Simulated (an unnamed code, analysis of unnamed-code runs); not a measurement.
**Li2ZnCl4 (Fd-3m): Li_i (6-fold void), q = 0**

Wanted: the geometry of Li_i (6-fold void) at charge 0 in Li2ZnCl4 (Fd-3m), and the states that it brings. We take a cell of 56 host atoms with 1 Li put in.

Main program and level: unnamed code; plane-wave PAW DFT, PBEsol; relaxation and single points of a defect supercell.

## 1. Set-up

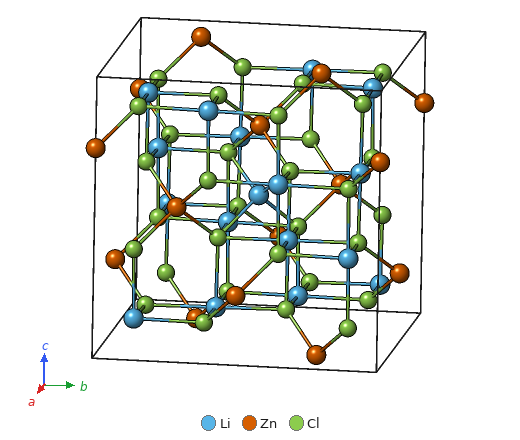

Start, viewed slightly off an axis; lithium blue, zinc orange, chlorine green. Some periodic images of atoms are drawn too.

The cell holds 57 atoms: 17 Li, 8 Zn and 32 Cl. Its edges and angles: a = 10.232 Å, b = 10.232 Å, c = 10.232 Å, α = 90.0°, β = 90.0°, γ = 90.0°. It derives from Li2ZnCl4 (space group Fd-3m). Nearest the centre at fractional (0.500, 0.500, 0.753): Li57 at 0.00 Å, Cl26 at 2.22 Å, Cl51 at 2.22 Å, Cl29 at 2.22 Å, Cl48 at 2.22 Å, Li12 at 2.23 Å, Li1 at 2.23 Å, Zn20 at 2.52 Å.

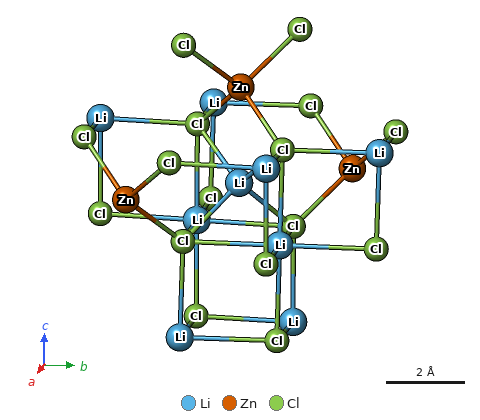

The atoms within 5 Å of the centre.

Known beforehand: the electronic dielectric constant, 3.24, and the static one, 8.04, from a response run on this crystal (DFPT, PBEsol) at that run's own cell.

The cell's shortest repeat is 10.2 Å.

The total moment is held at 1 μB.

## 2. Geometry, PBEsol

Each atom starts 0.05 Å or so off its site in a random direction: a symmetric start keeps its symmetry, and would miss off-centre moves and Jahn–Teller distortions. Forces are taken at the zone centre alone. The electron count is odd, so at least one spin is unpaired; this run locks the moment at 1 μB.

File q0_M1.relax_smeared/input.yaml:

```yaml
crystal:
  lattice:
    - [10.23227833, 0.0, 0.0]
    - [0.0, 10.23227833, 0.0]
    - [0.0, 0.0, 10.23227833]
  atoms:
    - { symbol: Li, position: [0.375, 0.375, 0.625] }
    - { symbol: Li, position: [0.375, 0.875, 0.125] }
    - { symbol: Li, position: [0.875, 0.375, 0.125] }
    - { symbol: Li, position: [0.875, 0.875, 0.625] }
    - { symbol: Li, position: [0.375, 0.125, 0.875] }
    - { symbol: Li, position: [0.375, 0.625, 0.375] }
    - { symbol: Li, position: [0.875, 0.125, 0.375] }
    - { symbol: Li, position: [0.875, 0.625, 0.875] }
    - { symbol: Li, position: [0.125, 0.125, 0.625] }
    - { symbol: Li, position: [0.125, 0.625, 0.125] }
    - { symbol: Li, position: [0.625, 0.125, 0.125] }
    - { symbol: Li, position: [0.625, 0.625, 0.625] }
    - { symbol: Li, position: [0.125, 0.375, 0.875] }
    - { symbol: Li, position: [0.125, 0.875, 0.375] }
    - { symbol: Li, position: [0.625, 0.375, 0.375] }
    - { symbol: Li, position: [0.625, 0.875, 0.875] }
    - { symbol: Zn, position: [0.0, 0.0, 0.0] }
    - { symbol: Zn, position: [0.0, 0.5, 0.5] }
    - { symbol: Zn, position: [0.5, 0.0, 0.5] }
    - { symbol: Zn, position: [0.5, 0.5, 0.0] }
    - { symbol: Zn, position: [0.25, 0.25, 0.25] }
    - { symbol: Zn, position: [0.25, 0.75, 0.75] }
    - { symbol: Zn, position: [0.75, 0.25, 0.75] }
    - { symbol: Zn, position: [0.75, 0.75, 0.25] }
    - { symbol: Cl, position: [0.37837204, 0.12162796, 0.12162796] }
    - { symbol: Cl, position: [0.37837204, 0.62162796, 0.62162796] }
    - { symbol: Cl, position: [0.87837204, 0.12162796, 0.62162796] }
    - { symbol: Cl, position: [0.87837204, 0.62162796, 0.12162796] }
    - { symbol: Cl, position: [0.37162796, 0.37162796, 0.87162796] }
    - { symbol: Cl, position: [0.37162796, 0.87162796, 0.37162796] }
    - { symbol: Cl, position: [0.87162796, 0.37162796, 0.37162796] }
    - { symbol: Cl, position: [0.87162796, 0.87162796, 0.87162796] }
    - { symbol: Cl, position: [0.37837204, 0.37837204, 0.37837204] }
    - { symbol: Cl, position: [0.37837204, 0.87837204, 0.87837204] }
    - { symbol: Cl, position: [0.87837204, 0.37837204, 0.87837204] }
    - { symbol: Cl, position: [0.87837204, 0.87837204, 0.37837204] }
    - { symbol: Cl, position: [0.37162796, 0.12837204, 0.62837204] }
    - { symbol: Cl, position: [0.37162796, 0.62837204, 0.12837204] }
    - { symbol: Cl, position: [0.87162796, 0.12837204, 0.12837204] }
    - { symbol: Cl, position: [0.87162796, 0.62837204, 0.62837204] }
    - { symbol: Cl, position: [0.12837204, 0.37162796, 0.62837204] }
    - { symbol: Cl, position: [0.12837204, 0.87162796, 0.12837204] }
    - { symbol: Cl, position: [0.62837204, 0.37162796, 0.12837204] }
    - { symbol: Cl, position: [0.62837204, 0.87162796, 0.62837204] }
    - { symbol: Cl, position: [0.12837204, 0.12837204, 0.87162796] }
    - { symbol: Cl, position: [0.12837204, 0.62837204, 0.37162796] }
    - { symbol: Cl, position: [0.62837204, 0.12837204, 0.37162796] }
    - { symbol: Cl, position: [0.62837204, 0.62837204, 0.87162796] }
    - { symbol: Cl, position: [0.12162796, 0.37837204, 0.12162796] }
    - { symbol: Cl, position: [0.12162796, 0.87837204, 0.62162796] }
    - { symbol: Cl, position: [0.62162796, 0.37837204, 0.62162796] }
    - { symbol: Cl, position: [0.62162796, 0.87837204, 0.12162796] }
    - { symbol: Cl, position: [0.12162796, 0.12162796, 0.37837204] }
    - { symbol: Cl, position: [0.12162796, 0.62162796, 0.87837204] }
    - { symbol: Cl, position: [0.62162796, 0.12162796, 0.87837204] }
    - { symbol: Cl, position: [0.62162796, 0.62162796, 0.37837204] }
    - { symbol: Li, position: [0.5, 0.5, 0.753276] }
  host:
    repeats: [1, 1, 1]
    atoms:
      - { symbol: Li, position: [0.375, 0.375, 0.625] }
      - { symbol: Li, position: [0.375, 0.875, 0.125] }
      # ... 54 more atoms of the perfect host
basis:
  ecutwfc: 420
  xc_grid: 2
hamiltonian:
  xc: pbesol
  pseudopotentials: { kind: paw, paw: { folder: soft_1 }, xc_functional: pbe }
kpoints:
  mp_grid: { grid: [1, 1, 1] }
magnetization:
  spin_polarized: true
  initial_magnetization: 1
  spin_locking: { lock_magnetization: hard }
scf:
  occupations: { method: fermi_dirac, width: 0.01 }
  max_iter: 80
output:
  forces: true
  charged_corrections:
    epsilon: 3.24
    static_epsilon: 8.04
    defect_position: [0.5, 0.5, 0.753276]
relax:
  f_tol: 0.01
  max_steps: 80
  random_displacement: { amplitude: 0.05, seed: 5930 }
checkpoint:
  write: "../q0_M1.relax_smeared.run"
  compress: false
  write_wavefunctions: true
  write_every: 100000
```

Launch:

```bash
> dft run input.yaml --threads 4 --pin off --max-ram 7536MiB --backend cpu --events-out ev --progress --plain --runs-dir out
```

Numbers of over 12 decimals in the logs are rounded to 6 here.

Output:

```text
[... repeated set-up lines and file paths are left out, and long positions are rounded to six places ...]
Engine: dft, aarch64-unknown-linux-gnu
Pseudopotentials: kind: paw
Pseudopotential: Li, paw, valence charge 3, recommended cutoff 420 eV (normal), soft_1/Li.paw
Pseudopotential: Zn, paw, valence charge 12, recommended cutoff 420 eV (normal), soft_1/Zn.paw
Pseudopotential: Cl, paw, valence charge 7, recommended cutoff 420 eV (normal), soft_1/Cl.paw
Functional definition: PBEsol
  exchange = pbesol_x
  correlation = pbesol_c
Crystal: 57 atoms, lattice volume = 1071.315 Å³
Basis set: ecut = 420 eV, 20863 PW (Γ), exchange–correlation on 144×144×144 points (8 copies of the dense FFT grid, shifted against one another)
Bands: 243, of which v1, the nominal top of the filled ones, is band 186 counted from 1 (185 counted from 0)
Symmetry: 1 space group operations
k-points: 1
Non-local potential: Li, projectors of the file, l = 0: 3, l = 1: 2, l = 2: 1
Non-local potential: Zn, projectors of the file, l = 0: 2, l = 1: 2, l = 2: 3, l = 3: 1
Non-local potential: Cl, projectors of the file, l = 0: 2, l = 1: 2, l = 2: 1
PAW form: soft (Blöchl's): semilocal exchange-correlation on the pseudo side does not see the compensation charge
PAW frozen core: Zn, regenerated for the run's functional, and the local potential with it (the file was generated under x = pbe(κ = 0.804, μ = 0.219515), c = pbe(β = 0.066725))
PAW frozen core: Cl, regenerated for the run's functional, and the local potential with it (the file was generated under x = pbe(κ = 0.804, μ = 0.219515), c = pbe(β = 0.066725))
PAW one-centre angular grid: Li, 110 points (default); XC on 64 Gauss nodes
PAW one-centre angular grid: Zn, 590 points (default); XC on 64 Gauss nodes
PAW one-centre angular grid: Cl, 110 points (default); XC on 64 Gauss nodes
Initial density: superposition of atomic densities (chi_scale 0.1, normalization cell, long waves kept (reshape's long-wave potential 0.22 eV rms))
Starting moments: Σ|m| = 1 μB on 57 of 57 sites
Initial wavefunctions: pseudopotential atomic-orbital guess
Functional: x = pbesol(κ = 0.804, μ = 0.123457), c = pbesol(β = 0.046)
SCF iter   1: F=—  HF=-63746.331202 eV  |F-HF|=—  |Δ(HF+E_count)|=         —  Δρ=4.32e-2 (↑4.19e-2 ↓4.32e-2)  dr2=5.20e1  dr2_m=3.03e-2  M=1.000 μB ∫|m|=1.007 μB  β_m=0.30  ethr=3.10e-3  ⟨swp⟩=7.0  Hψ=2432  notcnv=0  defer=92
preconditioner: auto → Resta (q_TF=auto, 2.286 Å⁻¹)  ε∞=3.3  [insulator: Δε(μ)=0.085 eV  Ē_g=13.639 eV  σ=0.010 eV  W_gap=0.97  n_scr=202 (ndim 8)  ℏωp=20.8 eV  f_vac=0.000  D(μ)=2.74/eV (n_scr^D=6)  ε∞_Penn≈3.3]
spin=Collinear: Resta preconditioning applied to the charge; magnetization (m = ρ↑ − ρ↓) channel mixes plain (no charge-response kernel on spin).
SCF iter   2: F=—  HF=-63732.004472 eV  |F-HF|=—  |Δ(HF+E_count)|=    1.43e1  Δρ=1.99e-2 (↑1.87e-2 ↓1.99e-2)  dr2=1.28e1  dr2_m=1.03e-2  M=1.000 μB ∫|m|=1.012 μB  β_m=0.41  ethr=3.10e-3  ⟨swp⟩=3.0  Hψ=862  notcnv=0  defer=100
SCF iter   3: F=—  HF=-63727.824483 eV  |F-HF|=—  |Δ(HF+E_count)|=    4.18e0  Δρ=5.06e-3 (↑4.58e-3 ↓5.06e-3)  dr2=1.26e0  dr2_m=3.46e-3  M=1.000 μB ∫|m|=1.046 μB  β_m=0.53  ethr=3.10e-3  ⟨swp⟩=3.5  Hψ=687  notcnv=0  defer=100
SCF iter   4: F=—  HF=-63727.713357 eV  |F-HF|=—  |Δ(HF+E_count)|=   1.11e-1  Δρ=2.51e-3 (↑2.51e-3 ↓2.05e-3)  dr2=2.65e-1  dr2_m=3.98e-3  M=1.000 μB ∫|m|=1.069 μB  β_m=0.68  ethr=3.40e-4  ⟨swp⟩=3.0  Hψ=862  notcnv=0  defer=100
SCF iter   5: F=—  HF=-63727.831215 eV  |F-HF|=—  |Δ(HF+E_count)|=   1.18e-1  Δρ=2.31e-3 (↑2.31e-3 ↓1.90e-3)  dr2=1.52e-1  dr2_m=2.36e-3  M=1.000 μB ∫|m|=1.079 μB  β_m=0.72  ethr=7.13e-5  ⟨swp⟩=5.0  Hψ=696  notcnv=0  defer=100
SCF iter   6: F=—  HF=-63727.831656 eV  |F-HF|=—  |Δ(HF+E_count)|=   4.41e-4  Δρ=5.45e-4 (↑5.45e-4 ↓5.33e-4)  dr2=7.82e-3  dr2_m=1.55e-4  M=1.000 μB ∫|m|=1.077 μB  β_m=0.64  ethr=4.09e-5  ⟨swp⟩=3.0  Hψ=777  notcnv=0  defer=100
SCF iter   7: F=—  HF=-63727.829902 eV  |F-HF|=—  |Δ(HF+E_count)|=   1.75e-3  Δρ=2.33e-4 (↑2.33e-4 ↓1.88e-4)  dr2=2.01e-3  dr2_m=3.31e-5  M=1.000 μB ∫|m|=1.078 μB  β_m=0.70  ethr=2.11e-6  ⟨swp⟩=2.0  Hψ=674  notcnv=0  defer=100
SCF iter   8: F=—  HF=-63727.831654 eV  |F-HF|=—  |Δ(HF+E_count)|=   1.75e-3  Δρ=6.39e-5 (↑6.39e-5 ↓5.25e-5)  dr2=1.65e-4  dr2_m=3.18e-6  M=1.000 μB ∫|m|=1.078 μB  β_m=0.85  ethr=5.43e-7  ⟨swp⟩=2.5  Hψ=722  notcnv=0  defer=100
SCF iter   9: F=—  HF=-63727.831892 eV  |F-HF|=—  |Δ(HF+E_count)|=   2.38e-4  Δρ=4.12e-5 (↑4.12e-5 ↓4.05e-5)  dr2=4.60e-5  dr2_m=1.42e-7  M=1.000 μB ∫|m|=1.078 μB  β_m=0.70  ethr=4.45e-8  ⟨swp⟩=2.0  Hψ=694  notcnv=0  defer=100
SCF iter  10: F=—  HF=-63727.831891 eV  |F-HF|=—  |Δ(HF+E_count)|=   1.23e-6  Δρ=2.51e-5 (↑2.51e-5 ↓2.32e-5)  dr2=1.75e-5  dr2_m=3.46e-7  M=1.000 μB ∫|m|=1.078 μB  β_m=0.58  ethr=1.24e-8  ⟨swp⟩=2.0  Hψ=659  notcnv=0  defer=100
SCF iter  11: F=—  HF=-63727.831887 eV  |F-HF|=—  |Δ(HF+E_count)|=   3.42e-6  Δρ=5.11e-6 (↑5.11e-6 ↓3.85e-6)  dr2=7.66e-7  dr2_m=3.70e-8  M=1.000 μB ∫|m|=1.078 μB  β_m=0.78  ethr=6.74e-10  ⟨swp⟩=3.0  Hψ=1614  notcnv=0
SCF iter  12: F=-63727.831888 eV  HF=-63727.831888 eV  |F-HF|=6.73e-8  |Δ(HF+E_count)|=   7.53e-7  Δρ=1.19e-6 (↑1.19e-6 ↓1.08e-6)  dr2=6.66e-8  dr2_m=3.53e-10  M=1.000 μB ∫|m|=1.078 μB  ethr=2.06e-10  ⟨swp⟩=3.0  Hψ=1138  notcnv=0
SCF 1 converged in 12 iterations: F = -63727.831888 eV  dr2 = 6.66e-8
  greatest PAW one-centre occupation: 1.000 electrons in one spin orbital (limit 2), on the Li atom at site 56 (counted from 0), in its partial waves of l = 0
relax step   1: F+E_penalty+E_count = -63727.83188826 eV  Δ(F+E_penalty+E_count) = +0.000e0 eV  max|allowed force component| = 1.003e0 eV/Å  Δτ_max = 0.0000 Å  (12 SCF iters, dr2 threshold 2.50e-6 eV, accepted)
[... the SCF cycles and remarks between the steps are left out from here to the last step ...]
relax step   2: F+E_penalty+E_count = -63728.61490094 eV  Δ(F+E_penalty+E_count) = -7.830e-1 eV  max|allowed force component| = 6.113e-1 eV/Å  Δτ_max = 0.1804 Å  (7 SCF iters, dr2 threshold 6.29e-5 eV, accepted)
relax step   3: F+E_penalty+E_count = -63728.94234998 eV  Δ(F+E_penalty+E_count) = -3.274e-1 eV  max|allowed force component| = 3.239e-1 eV/Å  Δτ_max = 0.2000 Å  (8 SCF iters, dr2 threshold 2.34e-5 eV, accepted)
relax step   4: F+E_penalty+E_count = -63729.04400226 eV  Δ(F+E_penalty+E_count) = -1.017e-1 eV  max|allowed force component| = 1.262e-1 eV/Å  Δτ_max = 0.1894 Å  (7 SCF iters, dr2 threshold 2.95e-5 eV, accepted)
relax step   5: F+E_penalty+E_count = -63729.05077861 eV  Δ(F+E_penalty+E_count) = -6.776e-3 eV  max|allowed force component| = 1.000e-1 eV/Å  Δτ_max = 0.0889 Å  (8 SCF iters, dr2 threshold 2.42e-6 eV, accepted)
relax step   6: F+E_penalty+E_count = -63729.05893030 eV  Δ(F+E_penalty+E_count) = -8.152e-3 eV  max|allowed force component| = 6.963e-3 eV/Å  Δτ_max = 0.0315 Å  (7 SCF iters, dr2 threshold 1.52e-6 eV, accepted)
iter 1 solved again at ethr=1.54e-10 eV; its pass at ethr=3.10e-3 eV (dr2=5.73e-7 eV) is discarded
SCF iter   1: F=—  HF=-63729.058931 eV  |F-HF|=—  |Δ(HF+E_count)|=         —  Δρ=4.82e-6 (↑4.82e-6 ↓4.42e-6)  dr2=5.75e-7  dr2_m=1.83e-9  M=1.000 μB ∫|m|=1.077 μB  β_m=0.30  ethr=1.54e-10  ⟨swp⟩=1.0  Hψ=1352  notcnv=0  defer=97
iter 2 did not close the SCF: its close was put off for a magnetic moment that had not settled (scf_convergence_deferred on its scf_iter line)
SCF iter   2: F=-63729.058931 eV  HF=-63729.058931 eV  |F-HF|=9.29e-9  |Δ(HF+E_count)|=   1.95e-7  Δρ=1.45e-6 (↑1.45e-6 ↓1.31e-6)  dr2=9.73e-8  dr2_m=6.51e-10  M=1.000 μB ∫|m|=1.077 μB  β_m=0.34  ethr=2.70e-11  ⟨swp⟩=3.0  Hψ=1623  notcnv=0
SCF iter   3: F=-63729.058931 eV  HF=-63729.058931 eV  |F-HF|=1.62e-8  |Δ(HF+E_count)|=   1.23e-8  Δρ=8.43e-7 (↑8.43e-7 ↓8.01e-7)  dr2=4.43e-8  dr2_m=2.85e-10  M=1.000 μB ∫|m|=1.077 μB  ethr=2.62e-11  ⟨swp⟩=2.0  Hψ=1150  notcnv=0
SCF 7 converged in 3 iterations: F = -63729.058931 eV  dr2 = 4.43e-8
relax step   7: F+E_penalty+E_count = -63729.05893084 eV  Δ(F+E_penalty+E_count) = -5.381e-7 eV  max|allowed force component| = 6.882e-3 eV/Å  Δτ_max = 0.0000 Å  (3 SCF iters, accepted)
NSCF: frozen V_eff on 1 k-points
the band table was solved once a step of the walk had ended and its energy, with any forces and stress, was formed, with the checks that follow a solve (2508 applications of the Hamiltonian). They found nothing against the state; [...]
SCF converged after 3 iterations
Magnetization: 1.0000 μB (186.0000 up, 185.0000 down)
Absolute magnetization: 1.0880 μB (∫|ρ↑−ρ↓|, with the PAW one-centre terms)
Spin contamination: 0.0004 ħ² per cell (⟨S²⟩ above its minimum at these occupations)
Per-site moments (μB) at R_I (Å): [(0.00288554, 0.950292), (0.00278434, 1.016557), (0.00279151, 1.016411), [... 54 left out ...]
Free energy (F): -63729.058931 eV
Harris-Foulkes:  -63729.058931 eV  (|F-HF|=1.62e-8)
Internal energy: -63729.058899 eV  (E = F + TS)
E sigma→0 (E₀):  -63729.058915 eV
Entropy (-TS):   -0.000032 eV (-0.001 meV/atom)
Fermi energy:    6.323911 (↑ 6.366212, ↓ 4.302991) eV
--- Per-component energies (eV) ---
  E_band       = -2156.181474
  E_kinetic    = 6353.876668
  E_local      = -28080.476331  (includes V_loc(G=0)·N_el)
  E_nonlocal   = 7274.218356
  E_hartree    = 10191.952718
  E_xc         = -4181.668237
  E_vxc        = -4326.304773  (∫ρ·V_xc dr)
  E_paw        = -35812.075684  (= ΣΔE_a)
  E_vpaw       = -3761.406947  (= ΣTr[D̂ρ^β])
  E_aug_tail   = 0.005864  (compensation charges beyond the density's cutoff)
  E_ewald      = -19483.780931
  E_core_change = 8.888677  (= ΣΔE_core)
  E_smearing   = -0.000032  (= −TS)
  E_closure    = -0.000000  (closes the sum)
  Σ components = -63729.058931   (vs F -63729.058931, Δ=0.00e0)
--- Forces (eV/Å), atoms counted from 1 ---
  atom   1  Li     0.00185216     0.00239085    -0.00590247
  atom   2  Li     0.00030509    -0.00037282    -0.00085594
  [... 9 atoms left out ...]
  atom  12  Li    -0.00312483    -0.00300400    -0.00582242
  [... 7 atoms left out ...]
  atom  20  Zn     0.00100920    -0.00010908     0.00319769
  [... 1 atom left out ...]
  atom  22  Zn    -0.00172212     0.00167317    -0.00219926
  atom  23  Zn     0.00188720    -0.00147173    -0.00447979
  [... 2 atoms left out ...]
  atom  26  Cl     0.00028753     0.00048555    -0.00019340
  [... 2 atoms left out ...]
  atom  29  Cl     0.00688211     0.00615629     0.00177439
  [... 18 atoms left out ...]
  atom  48  Cl    -0.00479039    -0.00600557     0.00078343
  [... 2 atoms left out ...]
  atom  51  Cl     0.00054142     0.00010256     0.00011004
  [... 5 atoms left out ...]
  atom  57  Li    -0.00046604    -0.00045917    -0.00425140
  max |Σ_I F_I| component: 3.02e-5 eV/Å
--- Band table (eV) ---
  k-point 0 ↑: bands = ["-40.7702", "-40.7698", "-40.5629", "-40.5621", [... 235 left out ...] "12.0100", "12.0106", "12.0486", "12.0714"]
  k-point 0 ↓: bands = ["-40.7654", "-40.7649", "-40.5597", "-40.5589", [... 235 left out ...] "12.0396", "12.0571", "12.0760", "12.0925"]
--- Relaxed structure (7 steps of the walk, 7 accepted, 0 SCFs on fresh bases) ---
  F+E_penalty+E_count = -63729.05893084 eV   max|allowed force component| = 6.882e-3 eV/Å
  atoms:
    - { symbol: Li, position: [0.351127, 0.350845, 0.587434] }
    - { symbol: Li, position: [0.371907, 0.878755, 0.127501] }
    [... 9 atoms left out ...]
    - { symbol: Li, position: [0.648452, 0.648155, 0.587299] }
    [... 7 atoms left out ...]
    - { symbol: Zn, position: [0.499457, 0.499503, 0.031848] }
    [... 1 atom left out ...]
    - { symbol: Zn, position: [0.246490, 0.752671, 0.752045] }
    - { symbol: Zn, position: [0.752867, 0.246289, 0.752104] }
    [... 2 atoms left out ...]
    - { symbol: Cl, position: [0.379328, 0.619806, 0.620574] }
    [... 2 atoms left out ...]
    - { symbol: Cl, position: [0.372117, 0.372021, 0.884523] }
    [... 18 atoms left out ...]
    - { symbol: Cl, position: [0.627091, 0.627007, 0.884749] }
    [... 2 atoms left out ...]
    - { symbol: Cl, position: [0.620052, 0.379140, 0.620532] }
    [... 5 atoms left out ...]
    - { symbol: Li, position: [0.499773, 0.499505, 0.762035] }
```

Elapsed: 88 s, on 4 threads of Arm Neoverse V1, shared host; peak memory 1.7 GiB.

The steps of the relaxation:

```
step  energy less that of the first step (eV)  largest force component (eV/Å)
   1                                   0.0000                          1.0033
   2                                  -0.7830                          0.6113
   3                                  -1.1105                          0.3239
   4                                  -1.2121                          0.1262
   5                                  -1.2189                          0.1000
   6                                  -1.2270                          0.0070
   7                                  -1.2270                          0.0069
```

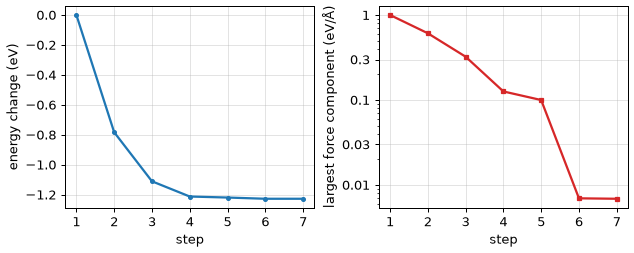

Energy and largest force along the relaxation.

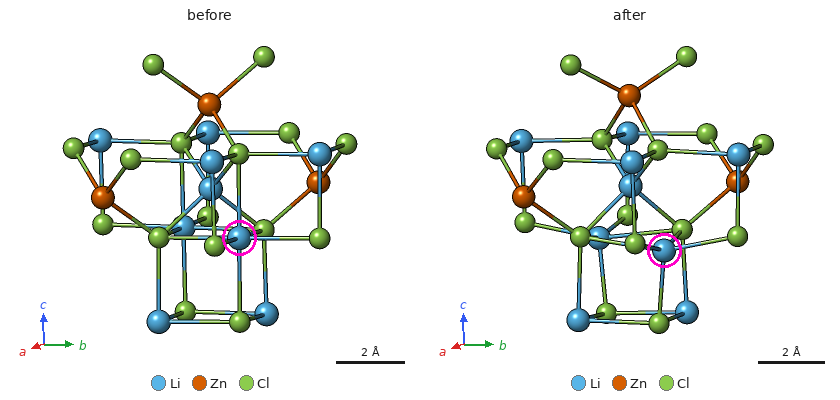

Before and after: the atoms that start within 5 Å of the centre. Li12, which moves most, is ringed if it is among them.

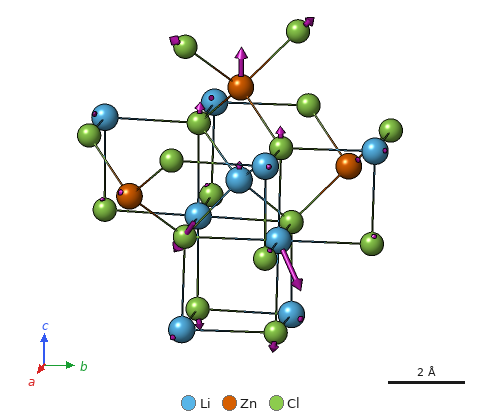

Displacements in the relaxation from the typed sites near the centre, exaggerated, the mean shift taken out; the longest in the cell stands for 0.52 Å.

The atoms that moved most (Å, from the sites as typed, ahead of the random displacement, the mean shift of all atoms taken out):

```
atom      dx      dy      dz  length
Li12   0.243   0.242  -0.386   0.516
 Li1  -0.241  -0.242  -0.385   0.514
Zn20  -0.002   0.000   0.326   0.326
Cl38  -0.089   0.089   0.078   0.148
Cl43   0.088  -0.089   0.075   0.146
Cl48  -0.010  -0.009   0.134   0.135
Cl29   0.008   0.009   0.132   0.132
Cl56  -0.020  -0.019  -0.127   0.130
```

The largest force component ends at 0.0069 eV/Å, within the tolerance of 0.01 eV/Å. The energy fell by 1.23 eV, counted from the randomly displaced start.

Neighbours of Li57 at the end:

```
atom  distance (Å)
Cl48         2.231
Cl29         2.231
Cl51         2.264
Cl26         2.265
Zn20         2.761
 Li1         2.796
Li12         2.797
Zn23         3.665
Zn22         3.666
```

[end of part 1 of 2]

[Logs are printed without paths, hosts, clocks, repeated set-up lines and the standing remarks that a program may print on its own settings, such as how far it seeks lower states.]

[Hosts, paths, dates, database ids (printed as entryN), source tags and the programs' standing remarks are cut or masked in the printed files.]

[A defect's name tells the site on which it was built; relaxed atoms can leave that site.]

[For some hosts the program warned that the k-mesh of the response run may be too coarse for force constants and the static dielectric constant; such warnings are not shown here.]
